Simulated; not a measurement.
# Bi_Ga (0) in a 72-atom cell of GaN (P6_3mc), part 2 of 2

Aim: the structure, spin and electronic states of Bi_Ga in GaN (P6_3mc) with charge 0. The model is a cell of 72 host atoms with 1 Ga taken out and 1 Bi put in.

Plane-wave PAW DFT, r2SCAN; relaxation and single points of a defect supercell.

So far: The starting structure; Geometry, r2SCAN.

### Step 3. Levels and charges at this geometry

Level of this step: plane-wave PAW DFT, r2SCAN; single point of a neutral defect supercell on the structure relaxed with r2SCAN; PAW set soft_1.

Defect states can disperse in a cell of this size, so the energy is taken again at a 2×2×2 shifted mesh, on the relaxed structure. This run also reports how far each state near the gap is spread.

The sampling is now a 2×2×2 shifted mesh.

q0.point/input.yaml

```yaml
crystal:
  checkpoint: "../q0.relax.run"
  host: checkpoint
basis:
  ecutwfc: 500
  xc_grid: 2
hamiltonian:
  xc: r2scan
  pseudopotentials: { kind: paw, paw: { folder: soft_1 } }
kpoints:
  mp_grid: { grid: [2, 2, 2], shift: [0.5, 0.5, 0.5] }
scf:
  occupations: { method: fermi_dirac, width: 0.01 }
  max_iter: 60
output:
  forces: true
  eigenvalues: true
  charged_corrections:
    epsilon: [5.83, 5.83, 6.02]
    static_epsilon: [10.1, 10.1, 11.19]
    defect_position: [0.444444, 0.555556, 0.499553]
  eigenstates: { localisation: true }
  populations: true
  band_densities: [{ bands: [v1, v1] }, { bands: [c1, c1] }]
  write_density: true
  write_potential: true
  volumetric_format: npy
checkpoint:
  read: "../q0.relax.run"
  write: "../q0.point.run"
  compress: false
  write_wavefunctions: false
  write_every: 100000
```

Launch:

```sh
> dft run input.yaml --threads 8 --pin off --max-ram 15073MiB --backend cpu --events-out ev --progress --plain --runs-dir out
```

Numbers of over 12 decimals in the logs are rounded to 6 here.

The program printed:

```text
[...]
crystal.checkpoint: the structure is that of <dir>, a `relax` run, at its step 8: its result, under r2scan at a charge of 0 e; 72 atoms read, 0 with a starting moment; crystal.structure_sha256 for this input is
[...]
Crystal: 72 atoms, lattice volume = 818.845 Å³
Basis set: ecut = 500 eV, 20899 PW (Γ), exchange–correlation on 144×144×160 points (8 copies of the dense FFT grid, shifted against one another)
Bands: 397, of which v1, the nominal top of the filled ones, is band 325 counted from 1 (324 counted from 0)
Symmetry: 1 space group operations
[...]
k-points: 4 of 8 (time reversal used)
[...]
SCF iter   8: F=-158967.852933 eV  HF=-158967.852933 eV  |F-HF|=2.88e-9  |Δ(HF+E_count)|=   2.50e-8  Δρ=9.73e-7  dr2=5.17e-9  dr2_τ=3.16e-10  ethr=1.54e-11  ⟨swp⟩=7.5  Hψ=8522  notcnv=0
SCF 1 converged in 8 iterations: F = -158967.852933 eV  dr2 = 5.17e-9
[...]
SCF converged after 8 iterations
Free energy (F): -158967.852933 eV
[...]
Internal energy: -158967.852933 eV  (E = F + TS)
E sigma→0 (E₀):  -158967.852933 eV
Fermi energy:    12.186964 eV
[...]
--- Forces (eV/Å), atoms counted from 1 ---
  atom   1  Ga    -0.01742181    -0.00003077    -0.00111967
  atom   2  Ga    -0.04385953    -0.02268398    -0.01712437
  [... 7 atoms left out ...]
  atom  10  Ga     0.01336117    -0.00861671     0.00447160
  atom  11  N      0.06817760    -0.01593685     0.04019874
  [... 22 atoms left out ...]
  atom  34  Bi    -0.03831022     0.03324014    -0.03608980
  atom  35  N     -0.00294079    -0.00364549     0.04382244
  [... 4 atoms left out ...]
  atom  40  N      0.01643118    -0.00783308    -0.01931029
  [... 1 atom left out ...]
  atom  42  Ga     0.01370936    -0.01310666     0.00094914
  atom  43  N      0.04854810    -0.04563326     0.04426949
  [... 14 atoms left out ...]
  atom  58  Ga     0.02557693    -0.00568023     0.00553024
  [... 7 atoms left out ...]
  atom  66  Ga    -0.00590712     0.04338233    -0.01823165
  [... 6 atoms left out ...]
  max |Σ_I F_I| component: 2.94e-3 eV/Å
--- Band table (eV) ---
[...]
[... further k-points left out ...]
--- Löwdin populations: 72 sites ---
  site symbol       q [e]
     0     Ga     12.1474
     1     Ga     12.1752
  [... 7 atoms left out ...]
     9     Ga     12.1739
    10      N      5.8531
  [... 22 atoms left out ...]
    33     Bi     13.6323
    34      N      5.8546
  [... 4 atoms left out ...]
    39      N      5.8752
  [... 1 atom left out ...]
    41     Ga     12.1736
    42      N      5.8525
  [... 14 atoms left out ...]
    57     Ga     12.1745
  [... 7 atoms left out ...]
    65     Ga     12.1749
  [... 6 atoms left out ...]
  spilling = 0.001844 (of n_electrons = 650.000000)
--- Band densities, each state counted as filled ---
  window                                       electrons  max residual (eV)  cut levels
  bands: [v1, v1]                               2.000000             2.8e-9           0
  bands: [c1, c1]                               2.000000             1.7e-4           0
```

Elapsed: 1.8 min, on 8 threads of Arm Neoverse V2, shared host; peak memory 7.4 GiB; 14 min of CPU time.

Under r2SCAN at a 2×2×2 shifted mesh the largest force component on this structure is 0.07 eV/Å.

States next to the filling edge at the first k-point, on the run's own zero (eigenstates.tsv). The participation number counts the atoms that a state is spread over, of 72; bands count from 0.

```csv
spin,band,energy (eV),occupation,participation,largest share on,share
both,319,9.130,2.00,40.8,N47,0.05
both,320,9.161,2.00,45.9,N28,0.03
both,321,9.200,2.00,45.7,N15,0.04
both,322,9.405,2.00,48.1,N15,0.03
both,323,9.455,2.00,47.6,N39,0.03
both,324,11.298,2.00,7.3,N40,0.23
both,325,13.546,0.00,47.3,Bi34,0.08
both,326,13.975,0.00,16.8,Bi34,0.19
both,327,14.035,0.00,22.7,Bi34,0.16
both,328,14.450,0.00,36.8,Bi34,0.11
both,329,14.576,0.00,57.6,Bi34,0.06
```

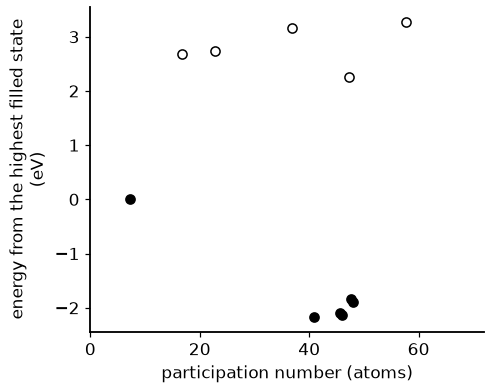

States next to the filling edge at the first k-point: energy against spread. Filled marks are occupied, open marks empty.

Under r2SCAN at the first k-point of a 2×2×2 shifted mesh, the highest filled state is spread over 7 of 72 atoms, and the lowest empty one, 2.25 eV above it, is spread over 47 of 72 atoms.

Löwdin populations of the atoms near the centre, and their excess over far atoms of the same element, which can also hold differences between inequivalent host sites (the log counts sites from 0):

```
atom  distance from the centre (Å)  electrons  excess
Bi34                          0.05     13.632       -
 N43                          2.22      5.852   0.030
 N11                          2.22      5.853   0.031
 N35                          2.23      5.855   0.032
 N40                          2.38      5.875   0.053
Ga66                          3.22     12.175   0.029
Ga42                          3.22     12.174   0.027
 Ga2                          3.22     12.175   0.029
```

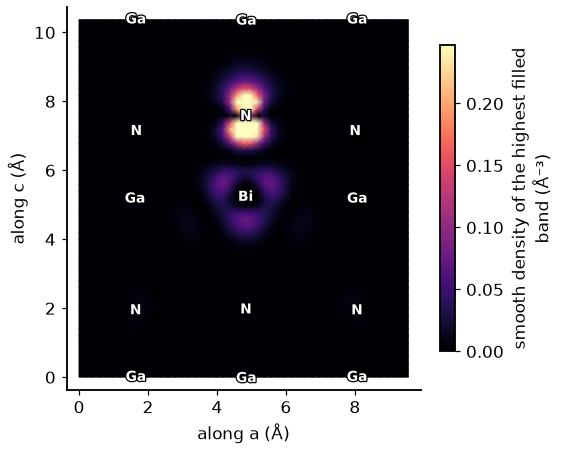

Smooth density of the highest filled band in the ac plane at fractional y = 0.556, through the centre, with atoms of Ga and N and Bi within 0.45 Å of it.

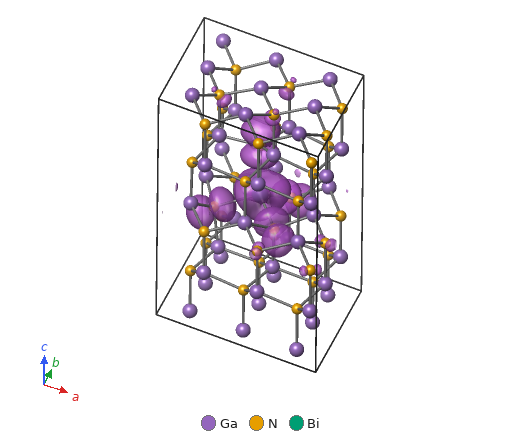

Surface of smooth density of the highest filled band = 0.02 Å⁻³, which holds about 70 % of the integral of its size.

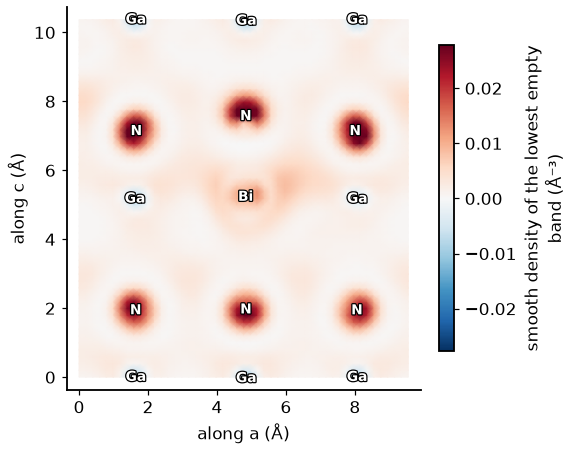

Smooth density of the lowest empty band in the ac plane at fractional y = 0.556, through the centre, with atoms of Ga and N and Bi within 0.45 Å of it.

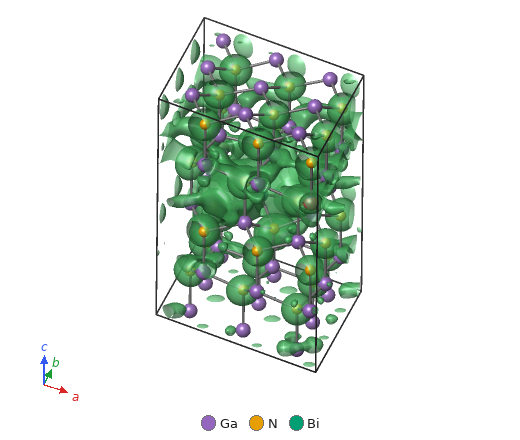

Surfaces of smooth density of the lowest empty band = ±0.0035 Å⁻³, which hold about 50 % of the integral of its size. The two colours are the two signs.

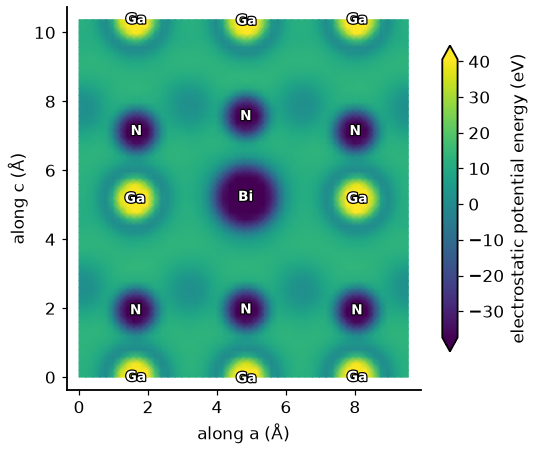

Electrostatic potential energy in the ac plane at fractional y = 0.556, through the centre, with atoms of Ga and N and Bi within 0.45 Å of it. With pseudopotentials it is smooth inside the atoms' cores, unlike the true potential.

From the caveats of place-levels on the r2SCAN run of this state at a 2×2×2 shifted mesh, each cut to its opening words:

- charge 0: its displacements don't fall off away from the defect: farther atoms stand 0.022 Å off the host's places

### Step 4. Results

```json
{
  "charge": "0",
  "total moment": "none, the run has no spin polarisation",
  "energy gained in the first finished relaxation of this state as set up": "5.80 eV, from the randomly displaced start",
  "largest displacement from the ideal sites": "0.43 Å",
  "neighbours of Bi34": "N 2.24, N 2.24, N 2.24, N 2.33, Ga 3.22, Ga 3.22, Ga 3.22, Ga 3.22, Ga 3.23, Ga 3.23, Ga 3.24, Ga 3.24, Ga 3.24, N 3.28 Å",
  "move of Bi34 off its site": "0.05 Å",
  "highest filled state at the first k-point": "spread over 7 of 72 atoms",
  "lowest empty state at the first k-point": "2.25 eV above it, spread over 47 of 72 atoms"
}
```

**Reading.** At charge 0 the cell relaxes by 5.80 eV from its start (a figure that depends in part on that start) in its first finished relaxation; after the last one (r2SCAN) atoms stand up to 0.43 Å from the ideal sites; at the first k-point the highest filled state is spread over 7 of 72 atoms and the lowest empty one lies 2.25 eV above it. place-levels (r2SCAN) holds charge 0 at 0 μB, and puts (+1/0) at 1.50 eV and (0/−1) at 2.81 eV (with band filling) above the valence top, with a gap of 2.35 eV. The energy fell by 5.796 eV from the randomly displaced start; against the sites as typed, N40 ends farthest off, by 0.43 Å, once the mean shift is taken out. Keep in mind: r2SCAN makes the gap too small and tends to spread out bound carriers; spin–orbit coupling, which can matter with heavy atoms, is left out.

[Logs are printed without paths, hosts, clocks, repeated set-up lines and the standing remarks that a program may print on its own settings, such as how far it seeks lower states.]

[Hosts, paths, dates, database ids (printed as entryN), source tags and the programs' standing remarks are cut or masked in the printed files.]

[A defect's name tells the site on which it was built; relaxed atoms can leave that site.]

[For some hosts the program warned that the k-mesh of the response run may be too coarse for force constants and the static dielectric constant; such warnings are not shown here.]
